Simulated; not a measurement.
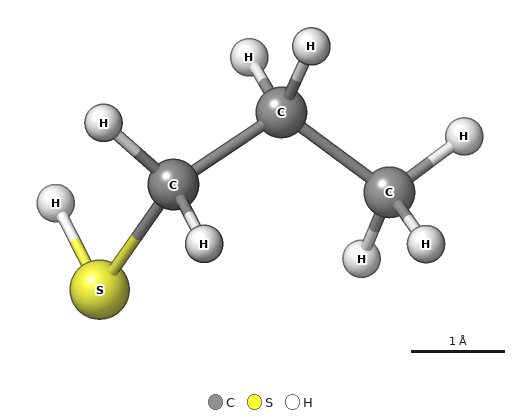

Fig. 1: The structure as given in the input (ball-and-stick view, seen at a tilt). Bond lengths as drawn: C–C 1.52 Å, C–H 1.09 to 1.10 Å, C–S 1.81 Å and H–S 1.34 Å.

C$_{3}$H$_{8}$S: molecular dynamics

C$_{3}$H$_{8}$S, SMILES CCCS, computed with RKS PBE-d4/6-31G*.

The geometry comes from this level: PBE0-D4/def2-TZVP.

### What the program printed
```
Functional definition: PBE
  name "PBE"
  cite "Perdew, Burke & Ernzerhof, Phys. Rev. Lett. 77, 3865 (1996) doi:10.1103/PhysRevLett.77.3865"
  parent pbe
  parameter kappa = 0.804
  parameter beta = 0.06672455060314922
  exchange = pbe_x(kappa = kappa, mu = beta*pi^2/3)
  correlation = pbe_c(beta = beta)
1071 factors; their error is unknown
mean field evaluation 1: about -14058.5643 eV, gradient 5.9e1 eV
mean field evaluation 2: about -14046.3524 eV, gradient 8.8e1 eV
mean field evaluation 4: about -14067.0811 eV, gradient 4.4e0 eV
mean field evaluation 8: about -14067.1321 eV, gradient 6.0e-2 eV
mean field evaluation 16: about -14067.0572 eV, gradient 2.8e-4 eV
mean field -14067.05721944 eV, -516.9548178206 hartree, gradient 4.8e-5 eV, S^2 0.000000; 0 other end points of the search recorded, 0 dependent functions left out
the calculation of the forces begins
reference -14067.05724455 eV, -516.9548187434 hartree; 21, 21 occupied and 59, 59 virtual orbitals, 1071 factors
md step     0: t =     0.00 fs  T =   300.0 K  F+E_penalty+E_count = -14067.28154580 eV  E_kin = 0.387780 eV  conserved = -14066.89376580 eV  (27 SCF iters)
these checks for a lower state are left out or cut short: starts, cluster_reference, orbital_swaps, neighbouring_geometries, increment
1071 factors; their error is unknown
mean field -14067.00113551 eV, -516.9527567743 hartree, gradient 9.0e-6 eV, S^2 0.000000; 0 other end points of the search recorded, 0 dependent functions left out
the calculation of the forces begins
reference -14067.00116059 eV, -516.9527576958 hartree; 21, 21 occupied and 59, 59 virtual orbitals, 1071 factors
md step     1: t =     1.00 fs  T =   259.6 K  F+E_penalty+E_count = -14067.22518436 eV  E_kin = 0.335615 eV  conserved = -14066.88957074 eV  (30 SCF iters, 3 dispersion substeps)
[... from here on the SCF iterations and repeated set-up lines of each step are left out, up to the last step ...]
md step     2: t =     2.00 fs  T =   210.7 K  F+E_penalty+E_count = -14067.15612721 eV  E_kin = 0.272350 eV  conserved = -14066.88378759 eV  (30 SCF iters, 3 dispersion substeps)
md step     3: t =     3.00 fs  T =   207.9 K  F+E_penalty+E_count = -14067.15501984 eV  E_kin = 0.268743 eV  conserved = -14066.88631073 eV  (30 SCF iters, 3 dispersion substeps)
md step     4: t =     4.00 fs  T =   229.4 K  F+E_penalty+E_count = -14067.18832059 eV  E_kin = 0.296512 eV  conserved = -14066.89188410 eV  (30 SCF iters, 3 dispersion substeps)
md step     5: t =     5.00 fs  T =   219.2 K  F+E_penalty+E_count = -14067.17485720 eV  E_kin = 0.283331 eV  conserved = -14066.89165772 eV  (30 SCF iters, 3 dispersion substeps)
md step     6: t =     6.00 fs  T =   172.4 K  F+E_penalty+E_count = -14067.11040384 eV  E_kin = 0.222894 eV  conserved = -14066.88770500 eV  (30 SCF iters, 3 dispersion substeps)
md step     7: t =     7.00 fs  T =   128.6 K  F+E_penalty+E_count = -14067.05049441 eV  E_kin = 0.166170 eV  conserved = -14066.88458451 eV  (30 SCF iters, 3 dispersion substeps)
md step     8: t =     8.00 fs  T =   123.1 K  F+E_penalty+E_count = -14067.04302717 eV  E_kin = 0.159148 eV  conserved = -14066.88421258 eV  (30 SCF iters, 3 dispersion substeps)
md step     9: t =     9.00 fs  T =   160.4 K  F+E_penalty+E_count = -14067.09381486 eV  E_kin = 0.207384 eV  conserved = -14066.88686776 eV  (30 SCF iters, 3 dispersion substeps)
md step    10: t =    10.00 fs  T =   209.4 K  F+E_penalty+E_count = -14067.16136529 eV  E_kin = 0.270615 eV  conserved = -14066.89134469 eV  (30 SCF iters, 3 dispersion substeps)
md step    11: t =    11.00 fs  T =   222.1 K  F+E_penalty+E_count = -14067.17984870 eV  E_kin = 0.287106 eV  conserved = -14066.89353839 eV  (30 SCF iters, 3 dispersion substeps)
md step    12: t =    12.00 fs  T =   182.2 K  F+E_penalty+E_count = -14067.12360721 eV  E_kin = 0.235515 eV  conserved = -14066.88909093 eV  (30 SCF iters, 3 dispersion substeps)
md step    13: t =    13.00 fs  T =   138.9 K  F+E_penalty+E_count = -14067.06167497 eV  E_kin = 0.179559 eV  conserved = -14066.88329169 eV  (30 SCF iters, 3 dispersion substeps)
md step    14: t =    14.00 fs  T =   146.5 K  F+E_penalty+E_count = -14067.07434941 eV  E_kin = 0.189339 eV  conserved = -14066.88636389 eV  (30 SCF iters, 3 dispersion substeps)
md step    15: t =    15.00 fs  T =   177.9 K  F+E_penalty+E_count = -14067.12055013 eV  E_kin = 0.229968 eV  conserved = -14066.89215894 eV  (30 SCF iters, 3 dispersion substeps)
md step    16: t =    16.00 fs  T =   174.4 K  F+E_penalty+E_count = -14067.11537264 eV  E_kin = 0.225444 eV  conserved = -14066.89176713 eV  (30 SCF iters, 3 dispersion substeps)
md step    17: t =    17.00 fs  T =   132.4 K  F+E_penalty+E_count = -14067.05664519 eV  E_kin = 0.171081 eV  conserved = -14066.88764801 eV  (30 SCF iters, 3 dispersion substeps)
md step    18: t =    18.00 fs  T =    93.1 K  F+E_penalty+E_count = -14067.00250524 eV  E_kin = 0.120328 eV  conserved = -14066.88445687 eV  (47 SCF iters, 3 dispersion substeps)
md step    19: t =    19.00 fs  T =    93.0 K  F+E_penalty+E_count = -14067.00187133 eV  E_kin = 0.120165 eV  conserved = -14066.88416524 eV  (30 SCF iters, 3 dispersion substeps)
md step    20: t =    20.00 fs  T =   135.4 K  F+E_penalty+E_count = -14067.05928126 eV  E_kin = 0.174994 eV  conserved = -14066.88698767 eV  (30 SCF iters, 3 dispersion substeps)
md step    21: t =    21.00 fs  T =   187.8 K  F+E_penalty+E_count = -14067.13105498 eV  E_kin = 0.242686 eV  conserved = -14066.89143279 eV  (30 SCF iters, 3 dispersion substeps)
md step    22: t =    22.00 fs  T =   203.4 K  F+E_penalty+E_count = -14067.15256927 eV  E_kin = 0.262908 eV  conserved = -14066.89318535 eV  (30 SCF iters, 3 dispersion substeps)
md step    23: t =    23.00 fs  T =   170.8 K  F+E_penalty+E_count = -14067.10514571 eV  E_kin = 0.220785 eV  conserved = -14066.88834255 eV  (30 SCF iters, 3 dispersion substeps)
md step    24: t =    24.00 fs  T =   142.3 K  F+E_penalty+E_count = -14067.06272887 eV  E_kin = 0.183873 eV  conserved = -14066.88323805 eV  (30 SCF iters, 3 dispersion substeps)
md step    25: t =    25.00 fs  T =   164.6 K  F+E_penalty+E_count = -14067.09524585 eV  E_kin = 0.212741 eV  conserved = -14066.88730137 eV  (30 SCF iters, 3 dispersion substeps)
md step    26: t =    26.00 fs  T =   201.3 K  F+E_penalty+E_count = -14067.14769632 eV  E_kin = 0.260256 eV  conserved = -14066.89275353 eV  (30 SCF iters, 3 dispersion substeps)
md step    27: t =    27.00 fs  T =   195.8 K  F+E_penalty+E_count = -14067.13883748 eV  E_kin = 0.253136 eV  conserved = -14066.89159336 eV  (30 SCF iters, 3 dispersion substeps)
md step    28: t =    28.00 fs  T =   152.1 K  F+E_penalty+E_count = -14067.07750274 eV  E_kin = 0.196645 eV  conserved = -14066.88727441 eV  (30 SCF iters, 3 dispersion substeps)
md step    29: t =    29.00 fs  T =   114.4 K  F+E_penalty+E_count = -14067.02541180 eV  E_kin = 0.147894 eV  conserved = -14066.88435449 eV  (30 SCF iters, 3 dispersion substeps)
these checks for a lower state are left out or cut short: starts, cluster_reference, orbital_swaps, neighbouring_geometries, increment
1071 factors; their error is unknown
mean field -14066.80546586 eV, -516.9455660473 hartree, gradient 9.5e-6 eV, S^2 0.000000; 0 other end points of the search recorded, 0 dependent functions left out
the calculation of the forces begins
reference -14066.80549135 eV, -516.9455669840 hartree; 21, 21 occupied and 59, 59 virtual orbitals, 1071 factors
1071 factors; their error is unknown
mean field evaluation 256: about -14066.8052 eV, gradient 3.7e-1 eV
mean field -14066.80546586 eV, -516.9455660473 hartree, gradient 9.4e-6 eV, S^2 0.000000; 1 other end points of the search recorded, 0 dependent functions left out
the calculation of the forces begins
reference -14066.80549135 eV, -516.9455669840 hartree; 21, 21 occupied and 59, 59 virtual orbitals, 1071 factors
md step    30: t =    30.00 fs  T =   116.2 K  F+E_penalty+E_count = -14067.02752341 eV  E_kin = 0.150250 eV  conserved = -14066.88449224 eV  (47 SCF iters, 3 dispersion substeps)
```

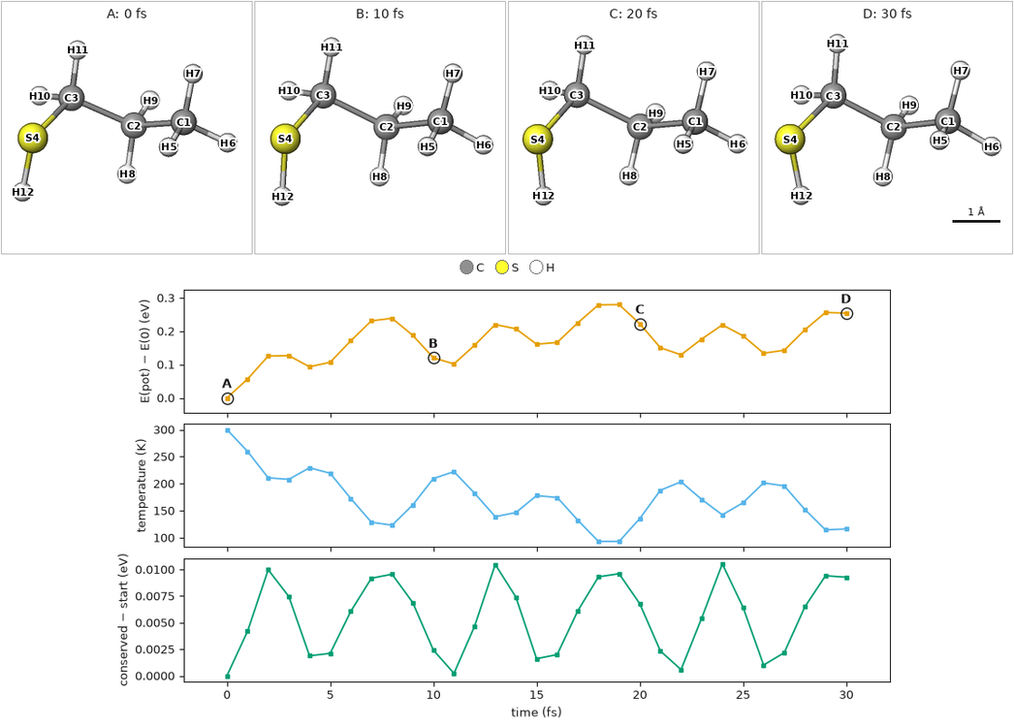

Fig. 2: Frames of the molecular dynamics (ball-and-stick, seen at a tilt) above the curves, on which the letters mark them. The trajectory kept here has 31 frames over 30 fs. The temperature starts at 300 K, ranges from 93 to 300 K and averages 153 K over the second half. The potential energy ends 0.254 eV above its first value. The conserved quantity stays within 0.011 eV. After an unweighted best fit of the last frame on the first, the root-mean-square displacement is 0.16 Å, and H12 has moved furthest (0.32 Å).

```
Total energy: -14067.02754890 eV, -516.9537274484 hartree
Atom 0 at    -0.894686     1.207062    -0.088233 Å, force    -0.861451     1.946502    -0.648774 eV/Å
Atom 1 at    -0.214521     0.077567     0.610313 Å, force     0.331753     0.408761     0.938087 eV/Å
Atom 2 at     1.057104    -0.464597     0.015838 Å, force     1.682800     0.465463    -1.205618 eV/Å
Atom 3 at     0.731854    -1.538764    -1.469679 Å, force    -0.087292     0.191733    -0.027009 eV/Å
Atom 4 at    -1.220074     0.985695    -1.117825 Å, force     0.120773    -0.300652    -0.091661 eV/Å
Atom 5 at    -1.847017     1.553500     0.439289 Å, force     1.044756    -0.349373    -0.268654 eV/Å
Atom 6 at    -0.208831     2.102049    -0.186132 Å, force    -0.500268    -0.542897     0.207426 eV/Å
Atom 7 at    -0.907769    -0.766903     0.677542 Å, force    -0.259030    -0.231444     0.543218 eV/Å
Atom 8 at     0.058369     0.459522     1.625944 Å, force    -0.292453    -0.463580    -0.079240 eV/Å
Atom 9 at     1.562913    -1.130066     0.727663 Å, force     0.145546     0.134946     0.235373 eV/Å
Atom 10 at     1.849377     0.336870    -0.331671 Å, force    -1.449801    -1.178089     0.595377 eV/Å
Atom 11 at    -0.301389    -2.180870    -0.846217 Å, force     0.124668    -0.081372    -0.198526 eV/Å
Dipole moment:    -0.109960     0.130778     0.370570 e Å
```

### Trajectory as extended XYZ (Å, eV, eV/Å), 9 of the 31 frames kept, from step=0 to step=30
```
12
Properties=species:S:1:pos:R:3:forces:R:3 step=0 time_fs=0.0 energy=-14067.28155 temperature=300.0
C    -0.8693    1.1426   -0.1762   -0.0199   0.0090   0.0272
C    -0.1883    0.0961    0.6859   -0.0124   0.0472  -0.0197
C     1.0361   -0.5317    0.0407   -0.0027   0.0358   0.1356
S     0.7076   -1.4761   -1.4733    0.1768   0.0220  -0.7372
H    -1.1948    0.7138   -1.1261   -0.1119  -0.1360  -0.3274
H    -1.7441    1.5590    0.3273   -0.3018   0.1499   0.1653
H    -0.1882    1.9690   -0.3993    0.2225   0.2802  -0.0839
H    -0.8994   -0.6950    0.9475   -0.2466  -0.2703   0.1116
H     0.1291    0.5465    1.6341    0.1061   0.1395   0.3258
H     1.5658   -1.1752    0.7451    0.2125  -0.2015   0.2776
H     1.7404    0.2435   -0.2752    0.2396   0.2577  -0.0862
H    -0.0180   -2.4476   -0.8961   -0.2623  -0.3337   0.2113
12
Properties=species:S:1:pos:R:3:forces:R:3 step=4 time_fs=4.0 energy=-14067.18832 temperature=229.4
C    -0.8793    1.1706   -0.1631   -0.1844  -0.5752  -1.0415
C    -0.1947    0.0804    0.6757   -0.2116   0.0566   0.0207
C     1.0681   -0.5262    0.0509   -0.5645  -1.0368   0.1010
S     0.7076   -1.4841   -1.4708    0.0117  -0.1672  -0.5792
H    -1.2439    0.7632   -1.1342    0.2646  -0.0549   0.2103
H    -1.7818    1.5509    0.3125   -0.2385   0.2087   0.5054
H    -0.2417    2.0232   -0.4270    0.3071   0.1356   0.1915
H    -0.9582   -0.7345    0.8406    0.6122   0.5086   0.3401
H     0.1263    0.5559    1.6229   -0.2711  -0.3363   0.2585
H     1.6572   -1.2123    0.7035   -0.4026   0.4716   0.1407
H     1.7358    0.2481   -0.2862    0.6098   0.6910  -0.2540
H    -0.0890   -2.4399   -0.9121    0.0672   0.0982   0.1066
12
Properties=species:S:1:pos:R:3:forces:R:3 step=8 time_fs=8.0 energy=-14067.04303 temperature=123.1
C    -0.8918    1.1930   -0.1611   -0.6148   0.4301  -0.0380
C    -0.2022    0.0671    0.6657    0.8180   1.3045   0.0840
C     1.0938   -0.5304    0.0608    0.2799   1.4219  -1.3685
S     0.7077   -1.4929   -1.4710   -0.0785  -0.2980  -0.2446
H    -1.2600    0.8009   -1.1234    0.1335  -0.1441  -0.0971
H    -1.8397    1.5683    0.3614    1.1397  -0.3313  -0.2815
H    -0.2554    2.0892   -0.4247   -0.2368  -0.7074   0.4935
H    -0.9473   -0.7207    0.7849   -0.1414  -0.3618   0.4602
H     0.0866    0.5191    1.6484   -0.3249  -0.4385  -0.1187
H     1.6998   -1.1923    0.6919   -0.1781   0.1580   0.4856
H     1.8033    0.3310   -0.3235   -1.1352  -1.4111   0.6557
H    -0.1513   -2.4205   -0.9114    0.3386   0.3776  -0.0305
12
Properties=species:S:1:pos:R:3:forces:R:3 step=11 time_fs=11.0 energy=-14067.17985 temperature=222.1
C    -0.9058    1.2119   -0.1610    0.3968  -1.1119   0.2041
C    -0.2024    0.0664    0.6587    0.4533   0.8121  -0.3807
C     1.1145   -0.5243    0.0585   -1.4282   0.0526  -0.5483
S     0.7076   -1.5003   -1.4721    0.4011   0.1208  -0.2479
H    -1.2567    0.8168   -1.1199   -0.0202  -0.1066  -0.2769
H    -1.7896    1.5557    0.3813   -0.2266   0.1220   0.2573
H    -0.2805    2.0812   -0.3782    0.4011   0.1675   0.1147
H    -0.9398   -0.7316    0.7862   -0.1286  -0.3332   0.1346
H     0.0259    0.4501    1.6615    0.0753   0.0881   0.3094
H     1.7091   -1.1561    0.7257   -0.1378  -0.0700   0.3800
H     1.7625    0.2793   -0.2981    0.2299   0.2616  -0.1387
H    -0.1684   -2.3724   -0.9116   -0.0161  -0.0031   0.1925
12
Properties=species:S:1:pos:R:3:forces:R:3 step=15 time_fs=15.0 energy=-14067.12055 temperature=177.9
C    -0.9192    1.2240   -0.1593    0.8937  -1.2793   0.4284
C    -0.1990    0.0729    0.6463   -0.4544  -0.3021   0.3123
C     1.1245   -0.5187    0.0516   -1.5614  -0.3859   0.3774
S     0.7093   -1.5096   -1.4745    0.6693   0.3020   0.0112
H    -1.2527    0.8307   -1.1406    0.0059   0.2487   0.1996
H    -1.7628    1.5573    0.4449   -0.4827   0.1076   0.0005
H    -0.2622    2.0922   -0.3035    0.1858   0.0449  -0.1220
H    -0.9337   -0.7737    0.7980    0.4042   0.4207  -0.3948
H    -0.0432    0.3709    1.7089    0.3401   0.3539  -0.3094
H     1.6964   -1.1107    0.8070   -0.3488   0.0760  -0.3912
H     1.7635    0.2757   -0.2966    0.5592   0.6131  -0.3245
H    -0.1974   -2.3117   -0.8848   -0.2108  -0.1994   0.2124
12
Properties=species:S:1:pos:R:3:forces:R:3 step=19 time_fs=19.0 energy=-14067.00187 temperature=93.0
C    -0.9219    1.2214   -0.1509    0.5113   0.2514   1.5399
C    -0.1998    0.0773    0.6368   -0.0230   0.1000   0.2663
C     1.1157   -0.5154    0.0474    0.0148   2.0743  -0.7818
S     0.7138   -1.5178   -1.4766    0.0769  -0.1319   0.6974
H    -1.2500    0.8755   -1.1418   -0.0726   0.1282   0.0134
H    -1.7938    1.5704    0.4997    0.6690  -0.3407  -0.9380
H    -0.2215    2.1042   -0.2455   -0.5307  -0.6070  -0.1397
H    -0.8847   -0.7726    0.7585   -0.3658  -0.2555  -0.2446
H    -0.0625    0.3444    1.7165    0.3713   0.4072  -0.4982
H     1.6412   -1.0628    0.8424    0.1568  -0.3626  -0.2410
H     1.8303    0.3431   -0.3336   -1.1354  -1.4405   0.6352
H    -0.2475   -2.2730   -0.8336    0.3274   0.1770  -0.3089
12
Properties=species:S:1:pos:R:3:forces:R:3 step=22 time_fs=22.0 energy=-14067.15257 temperature=203.4
C    -0.9192    1.2198   -0.1331    0.7565  -0.6504   0.3684
C    -0.2014    0.0806    0.6319   -0.1556  -0.2061  -0.5779
C     1.1076   -0.4983    0.0391   -1.0308   0.2092  -0.1251
S     0.7177   -1.5241   -1.4762    0.0957  -0.0166   0.6773
H    -1.2535    0.9236   -1.1375    0.0238  -0.0774  -0.0251
H    -1.7675    1.5530    0.4613   -0.4931   0.1386   0.1110
H    -0.2329    2.0637   -0.2158    0.2009   0.4217  -0.2077
H    -0.8724   -0.7851    0.7029   -0.3939  -0.1610   0.1171
H    -0.0404    0.3644    1.6764    0.2728   0.3540   0.3035
H     1.6080   -1.0567    0.8408    0.2154  -0.4182  -0.2010
H     1.7888    0.2761   -0.3102    0.2864   0.3674  -0.1335
H    -0.2602   -2.2318   -0.8193    0.2219   0.0388  -0.3071
12
Properties=species:S:1:pos:R:3:forces:R:3 step=26 time_fs=26.0 energy=-14067.14770 temperature=201.3
C    -0.9076    1.2111   -0.1068    0.1014   0.3276  -0.6915
C    -0.2059    0.0819    0.6201   -0.4150  -0.5710   0.1744
C     1.0843   -0.4764    0.0279   -0.3407  -0.9329   0.0327
S     0.7237   -1.5324   -1.4733    0.5752   0.4856   0.0746
H    -1.2514    0.9753   -1.1318    0.2186  -0.2868   0.0820
H    -1.7990    1.5491    0.4297   -0.1610   0.0762   0.3142
H    -0.2228    2.0646   -0.2010    0.0488   0.2899   0.0004
H    -0.8955   -0.8070    0.6501    0.1721   0.5527   0.5652
H     0.0194    0.4290    1.6528   -0.1639  -0.2627  -0.0697
H     1.5858   -1.0949    0.8059   -0.0519   0.0637  -0.3547
H     1.7961    0.2625   -0.3082    0.4158   0.6860  -0.2064
H    -0.2592   -2.1799   -0.8333   -0.3993  -0.4282   0.0789
12
Properties=species:S:1:pos:R:3:forces:R:3 step=30 time_fs=30.0 energy=-14067.02752 temperature=116.2
C    -0.8947    1.2071   -0.0882   -0.8615   1.9465  -0.6488
C    -0.2145    0.0776    0.6103    0.3318   0.4088   0.9381
C     1.0571   -0.4646    0.0158    1.6828   0.4655  -1.2056
S     0.7319   -1.5388   -1.4697   -0.0873   0.1917  -0.0270
H    -1.2201    0.9857   -1.1178    0.1208  -0.3007  -0.0917
H    -1.8470    1.5535    0.4393    1.0448  -0.3494  -0.2687
H    -0.2088    2.1020   -0.1861   -0.5003  -0.5429   0.2074
H    -0.9078   -0.7669    0.6775   -0.2590  -0.2314   0.5432
H     0.0584    0.4595    1.6259   -0.2925  -0.4636  -0.0792
H     1.5629   -1.1301    0.7277    0.1455   0.1349   0.2354
H     1.8494    0.3369   -0.3317   -1.4498  -1.1781   0.5954
H    -0.3014   -2.1809   -0.8462    0.1247  -0.0814  -0.1985
```

This output came from the following input.

### Input file
```yaml
crystal:
  periodic: [false, false, false]
  atoms:
    - {symbol: C, position_ang: [-0.869278, 1.142572, -0.176236]}
    - {symbol: C, position_ang: [-0.188295, 0.096075, 0.685931]}
    - {symbol: C, position_ang: [1.036067, -0.531750, 0.040656]}
    - {symbol: S, position_ang: [0.707649, -1.476073, -1.473350]}
    - {symbol: H, position_ang: [-1.194756, 0.713849, -1.126077]}
    - {symbol: H, position_ang: [-1.744100, 1.558959, 0.327303]}
    - {symbol: H, position_ang: [-0.188185, 1.969013, -0.399293]}
    - {symbol: H, position_ang: [-0.899399, -0.695047, 0.947451]}
    - {symbol: H, position_ang: [0.129073, 0.546454, 1.634057]}
    - {symbol: H, position_ang: [1.565838, -1.175168, 0.745090]}
    - {symbol: H, position_ang: [1.740371, 0.243475, -0.275221]}
    - {symbol: H, position_ang: [-0.017986, -2.447558, -0.896111]}
basis:
  gaussian: {orbitals: "6-31G*"}
hamiltonian: {xc: {name: PBE}, dispersion: d4}
md: {timestep: 1 fs, n_steps: 30, ensemble: nvt_nose_hoover, temperature: 300, initial_velocities: maxwell_boltzmann, seed: 674}
```

Launched with:
```bash
dft run in.yaml --threads 4 --pin off --events-out ev --progress --plain --max-ram 10444MiB
```

### Results in brief

- outcome: finished
- mean temperature over the second half: 153 K
- trajectory: 30 steps, 30 fs
- ensemble: nvt_nose_hoover
- temperature in the input: 300 K
- time step: 1 fs
- potential energy (last step): −14067.0275 eV
- mean-field energy (last step): −14066.8055 eV
- dispersion energy (last step): −0.2221 eV
- SCF solution under orbital rotations (last step): stable
- largest force (length of the vector) (last step): 2.225 eV/Å
- dipole moment (last step): 1.96 D
- hardware: 4 threads of Arm Neoverse V1, 23 GiB of memory available, shared host
- wall time: 26 s (CPU time 94 s)
- peak memory: 0.46 GiB

### Notes

So short a trajectory is not equilibrated. The temperature stays far from the 300 K of the thermostat over the second half: the run isn't equilibrated.
